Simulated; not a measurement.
# Single-point calculation, with input and output: Zr₃N₂

The run: single-point calculation of Zr₃N₂ (R-3c, 10 atoms in the cell). Method and program: DFT r2SCAN, scalar-relativistic, plane waves, PAW, no spin polarisation.

The structure derives from a Materials Project entry.

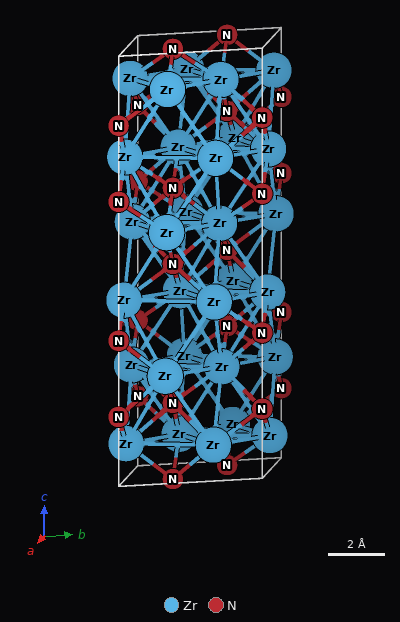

*The input geometry (ball-and-stick view of the cell 3 times as large as that of the calculation, set on its symmetry axes, seen at an oblique angle). An atom can appear more than once, as a periodic image.*

Near neighbours in the periodic cell (some may lie outside the picture): Zr has 4 N at 2.27 to 2.30 Å and 12 Zr at 3.18 to 3.30 Å; N has 6 Zr at 2.27 to 2.30 Å.

## Input file
```yaml
crystal:
  lattice:
    - [2.8236184301, 1.6302168607, 5.2360161691]
    - [-2.8236184301, 1.6302168607, 5.2360161691]
    - [0.0, -3.2604337214, 5.2360161691]
  atoms:
    - { symbol: Zr, position: [0.4247874526, 0.0752125474, 0.75] }
    - { symbol: Zr, position: [0.0752125474, 0.75, 0.4247874526] }
    - { symbol: Zr, position: [0.75, 0.4247874526, 0.0752125474] }
    - { symbol: Zr, position: [0.25, 0.5752125474, 0.9247874526] }
    - { symbol: Zr, position: [0.9247874526, 0.25, 0.5752125474] }
    - { symbol: Zr, position: [0.5752125474, 0.9247874526, 0.25] }
    - { symbol: "N", position: [0.3385032834, 0.3385032834, 0.3385032834] }
    - { symbol: "N", position: [0.1614967166, 0.1614967166, 0.1614967166] }
    - { symbol: "N", position: [0.8385032834, 0.8385032834, 0.8385032834] }
    - { symbol: "N", position: [0.6614967166, 0.6614967166, 0.6614967166] }
basis:
  ecutwfc: 500
kpoints:
  mp_grid: { grid: [12, 12, 12] }
hamiltonian:
  xc: r2scan
scf:
  occupations: { method: gaussian, width: 0.15 }
output:
  forces: true
  stress: true
  eigenvalues: true
```

Machine: 2 threads of Arm Neoverse V2, 24 GiB of memory available, shared host.

Launch command:
```bash
dft run input.yaml --threads 2 --pin off --max-ram 5120MiB --backend cpu --events-out ev --progress --plain --runs-dir out
```

## The program's output
```
Engine: dft, aarch64-unknown-linux-gnu
Pseudopotentials: kind: paw
Pseudopotential: Zr, paw, valence charge 12, recommended cutoff 500 eV (meta_gga), Zr.paw
Pseudopotential: N, paw, valence charge 5, recommended cutoff 500 eV (meta_gga), N.paw
Functional definition: r2SCAN
  parameter k0 = 0.174
  parameter k1 = 0.065
  parameter a1 = 4.9479
  exchange = r2scan_x(k0 = k0, k1 = k1, a1 = a1)
  correlation = r2scan_c
Crystal: 10 atoms, lattice volume = 144.612 Å³
Basis set: ecut = 500 eV, 3709 PW (Γ), exchange–correlation on 180×180×180 points (64 copies of the dense FFT grid, shifted against one another)
Bands: 56, of which v1, the nominal top of the filled ones, is band 46 counted from 1 (45 counted from 0)
Symmetry: 12 space group operations
Space group: R-3c (ITA 167), of the structure as read, at distance tolerance 5.2e-5 Å
k-points: 189 of 1728
Non-local potential: Zr, projectors of the file, l = 0: 3, l = 1: 2, l = 2: 2, l = 3: 2
Non-local potential: N, projectors of the file, l = 0: 2, l = 1: 2, l = 2: 1
PAW form: soft (Blöchl's): semilocal exchange-correlation on the pseudo side does not see the compensation charge
PAW frozen core: Zr, regenerated for the run's functional (the file was generated under x = pbe(κ = 0.804, μ = 0.2195149727645171), c = pbe(β = 0.06672455060314922))
PAW frozen core: N, regenerated for the run's functional (the file was generated under x = pbe(κ = 0.804, μ = 0.2195149727645171), c = pbe(β = 0.06672455060314922))
PAW one-centre angular grid: Zr, 590 points (default); XC on 160 Gauss nodes
PAW one-centre angular grid: N, 302 points (default); XC on 160 Gauss nodes
Initial density: superposition of atomic densities (neutral atoms: chi_scale 0, normalization atom), corrected by the library's trained network
Initial wavefunctions: pseudopotential atomic-orbital guess
Functional: x = r2scan, c = r2scan; τ floored in thin density (d = 2e-4 eV/Å³)
SCF iter   1: F=—  HF=-26724.965460 eV  |F-HF|=—  |Δ(HF+E_count)|=         —  Δρ=1.47e-2  dr2=4.02e-1  dr2_τ=5.00e-1  ethr=1.77e-3  ⟨swp⟩=5.4  Hψ=41442  notcnv=0
preconditioner: auto → Kerker (q_TF=auto, 2.530 Å⁻¹)  [metal: Δε(μ)=0.001 eV  Ē_g=8.146 eV  σ=0.150 eV  W_gap=0.00  n_scr=46 (ndim 8)  ℏωp=20.5 eV  f_vac=0.000  D(μ)=3.91/eV (n_scr^D=20)]
SCF iter   2: F=—  HF=-26725.274115 eV  |F-HF|=—  |Δ(HF+E_count)|=   3.09e-1  Δρ=7.17e-3  dr2=6.97e-2  dr2_τ=6.80e-3  ethr=4.37e-4  ⟨swp⟩=2.0  Hψ=17694  notcnv=0  defer=639
SCF iter   3: F=—  HF=-26725.268882 eV  |F-HF|=—  |Δ(HF+E_count)|=   5.23e-3  Δρ=2.53e-3  dr2=5.29e-3  dr2_τ=5.77e-4  ethr=7.58e-5  ⟨swp⟩=2.8  Hψ=18081  notcnv=0  defer=639
SCF iter   4: F=—  HF=-26725.269981 eV  |F-HF|=—  |Δ(HF+E_count)|=   1.10e-3  Δρ=8.86e-4  dr2=1.48e-3  dr2_τ=7.45e-5  ethr=5.75e-6  ⟨swp⟩=2.0  Hψ=14128  notcnv=0  defer=639
SCF iter   5: F=—  HF=-26725.269972 eV  |F-HF|=—  |Δ(HF+E_count)|=   8.17e-6  Δρ=4.58e-4  dr2=4.43e-4  dr2_τ=3.16e-5  ethr=1.61e-6  ⟨swp⟩=2.0  Hψ=14135  notcnv=0  defer=639
SCF iter   6: F=—  HF=-26725.269897 eV  |F-HF|=—  |Δ(HF+E_count)|=   7.53e-5  Δρ=1.43e-4  dr2=4.91e-5  dr2_τ=2.88e-7  ethr=4.82e-7  ⟨swp⟩=2.0  Hψ=12312  notcnv=0  defer=639
SCF iter   7: F=—  HF=-26725.269930 eV  |F-HF|=—  |Δ(HF+E_count)|=   3.25e-5  Δρ=3.86e-5  dr2=3.36e-6  dr2_τ=5.34e-8  ethr=5.33e-8  ⟨swp⟩=2.0  Hψ=13474  notcnv=0  defer=639
SCF iter   8: F=-26725.269929 eV  HF=-26725.269929 eV  |F-HF|=9.12e-9  |Δ(HF+E_count)|=   5.13e-7  Δρ=3.45e-6  dr2=2.15e-8  dr2_τ=4.06e-10  ethr=1.09e-10  ⟨swp⟩=9.9  Hψ=49904  notcnv=0
SCF 1 converged in 8 iterations: F = -26725.269929 eV  dr2 = 2.15e-8
  greatest PAW one-centre occupation: 0.990 electrons in one spin orbital (limit 2), on the Zr atom at site 5 (counted from 0), in its partial waves of l = 1
```

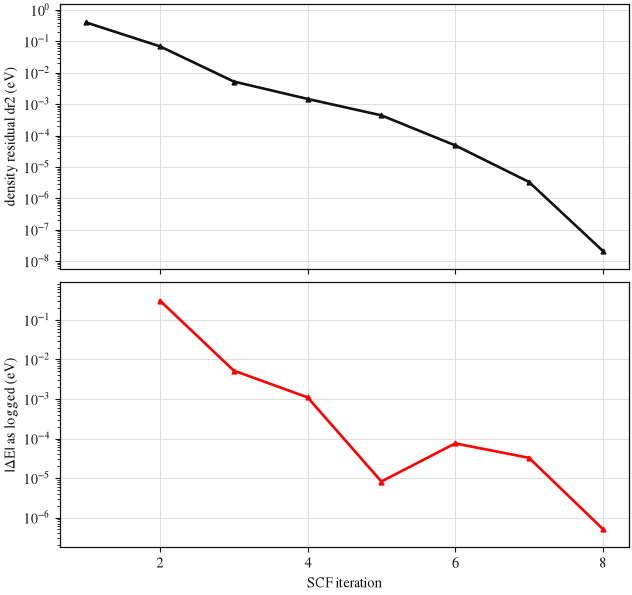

*Convergence of the self-consistent field: density residual dr2 and size of the energy change against the SCF iteration.*

The residual falls at every step.

```
SCF converged after 8 iterations
Free energy (F): -26725.269929 eV
Harris-Foulkes:  -26725.269929 eV  (|F-HF|=9.12e-9)
Internal energy: -26725.226684 eV  (E = F + TS)
E sigma→0 (E₀):  -26725.248306 eV
Entropy (-TS):   -0.043245 eV (-4.325 meV/atom)
Fermi energy:    15.663386 eV
--- Per-component energies (eV) ---
  E_band       = -408.670353
  E_kinetic    = 2531.806067
  E_local      = -4002.896405  (includes V_loc(G=0)·N_el)
  E_nonlocal   = 647.890337
  E_hartree    = 1247.527189
  E_xc         = -1181.303777
  E_vxc        = -1615.902509  (∫ρ·V_xc dr)
  E_paw        = -18337.490366  (= ΣΔE_a)
  E_vpaw       = -558.581730  (= ΣTr[D̂ρ^β])
  E_aug_tail   = 0.000116  (compensation charges beyond the density's cutoff)
  E_vtau       = 93.956751  (kinetic-family band-sum trace: ∫τ·v_τ [+ j·A + Jᵃ·Aᵃ] dr)
  E_ewald      = -7629.653137
  E_core_change = -1.106708  (= ΣΔE_core)
  E_smearing   = -0.043245  (= −TS)
  E_closure    = 0.000000  (closes the sum)
  Σ components = -26725.269929   (vs F -26725.269929, Δ=0.00e0)
--- Forces (eV/Å), atoms counted from 1 ---
  atom   1  Zr    -0.00006823    -0.00000000     0.00000000
  atom   2  Zr     0.00003412     0.00005909     0.00000000
  atom   3  Zr     0.00003412    -0.00005909    -0.00000000
  atom   4  Zr    -0.00003412     0.00005909     0.00000000
  atom   5  Zr    -0.00003412    -0.00005909    -0.00000000
  atom   6  Zr     0.00006823    -0.00000000     0.00000000
  atom   7  N      0.00000000     0.00000000    -0.00018779
  atom   8  N      0.00000000     0.00000000     0.00018779
  atom   9  N     -0.00000000     0.00000000    -0.00018779
  atom  10  N     -0.00000000    -0.00000000     0.00018779
  max |Σ_I F_I| component: 3.32e-18 eV/Å
--- Stress (GPa, compression-positive) ---
        0.008743      -0.000000      -0.000000
       -0.000000       0.008743       0.000000
       -0.000000       0.000000       0.001048
  P = ⅓ Tr σ = 0.0062 GPa (0.062 kbar)
--- Band table (eV; the first three rows and the last of 189) ---
  k-point 0: bands = ["-34.7542", "-34.6016", "-34.5801", "-34.5801", "-34.5715", "-34.5715", "-12.8521", "-12.5921", "-12.4412", "-12.4412", "-12.3366", "-12.3366", "-12.2560", "-12.2042", "-12.1319", "-11.8259", "-11.8259", "-11.8247", "-11.8247", "-11.7463", "-11.7463", "-11.6448", "-11.6448", "-11.6394", "-0.6452", "0.2558", "0.6062", "1.1471", "9.1064", "9.5987", "9.5987", "10.5011", "10.5011", "10.8343", "11.8443", "11.8443", "11.8907", "12.0120", "12.0120", "12.3880", "12.6952", "15.3473", "15.3473", "15.5505", "15.7787", "15.7787", "16.5049", "16.5467", "16.5467", "16.5642", "17.1350", "17.1350", "17.7298", "17.7298", "18.9921", "18.9921"]
  k-point 1: bands = ["-34.7512", "-34.6008", "-34.5833", "-34.5815", "-34.5717", "-34.5705", "-12.8418", "-12.6166", "-12.4587", "-12.4091", "-12.3746", "-12.3413", "-12.2112", "-12.1745", "-12.1071", "-11.8643", "-11.8316", "-11.8184", "-11.8011", "-11.7620", "-11.7519", "-11.6646", "-11.6459", "-11.6427", "-0.6125", "0.2597", "0.5923", "1.1215", "9.1571", "9.6232", "9.6366", "10.4518", "10.5224", "10.8321", "11.7240", "11.7769", "11.8755", "12.0251", "12.0572", "12.3277", "12.8242", "15.2262", "15.2649", "15.3903", "15.6812", "15.9703", "16.2308", "16.5602", "16.5786", "16.6075", "17.2175", "17.4672", "17.7564", "17.7978", "18.9029", "18.9167"]
  k-point 2: bands = ["-34.7422", "-34.5997", "-34.5907", "-34.5843", "-34.5732", "-34.5692", "-12.8118", "-12.6533", "-12.5023", "-12.4202", "-12.3902", "-12.2919", "-12.1379", "-12.1110", "-12.0553", "-11.9099", "-11.8426", "-11.8215", "-11.7993", "-11.7885", "-11.7738", "-11.7115", "-11.6522", "-11.6514", "-0.5184", "0.2725", "0.5517", "1.0471", "9.3018", "9.6936", "9.7397", "10.3598", "10.5843", "10.7969", "11.5095", "11.6356", "11.8141", "12.0250", "12.0751", "12.2205", "13.0853", "14.9769", "15.0257", "15.2586", "15.5233", "15.7177", "16.2889", "16.5433", "16.5814", "16.8098", "17.4154", "17.8648", "17.9435", "18.0172", "18.7912", "18.8472"]
  k-point 188: bands = ["-34.6785", "-34.6785", "-34.5758", "-34.5758", "-34.5758", "-34.5758", "-12.5638", "-12.5638", "-12.2897", "-12.2897", "-12.2897", "-12.2897", "-12.2627", "-12.2627", "-12.0356", "-12.0356", "-11.9306", "-11.9306", "-11.9306", "-11.9306", "-11.6971", "-11.6971", "-11.6971", "-11.6971", "0.1497", "0.1497", "0.5055", "0.5055", "10.2444", "10.2444", "10.4135", "10.4135", "10.4135", "10.4135", "11.3871", "11.3871", "11.3871", "11.3871", "11.4670", "11.4670", "14.4480", "14.4480", "15.0842", "15.0842", "15.0842", "15.0842", "16.7395", "16.7395", "17.7954", "17.7954", "17.7954", "17.7954", "19.4132", "19.4132", "19.4132", "19.4132"]
```

## Key numbers

| quantity | value |
| --- | --- |
| outcome | converged |
| space group (tolerance 0.01 Å) | R-3c (167) |
| electrons treated | 92 |
| free energy | −26725.2699 eV |
| Fermi energy | 15.663 eV |
| gap on the k-point mesh | none (metallic) |
| pressure | 0.01 GPa |
| largest force (length of the vector) | under 0.001 eV/Å |
| wall time | 94 s (CPU time 3.1 min) |
| peak memory | 1.7 GiB |
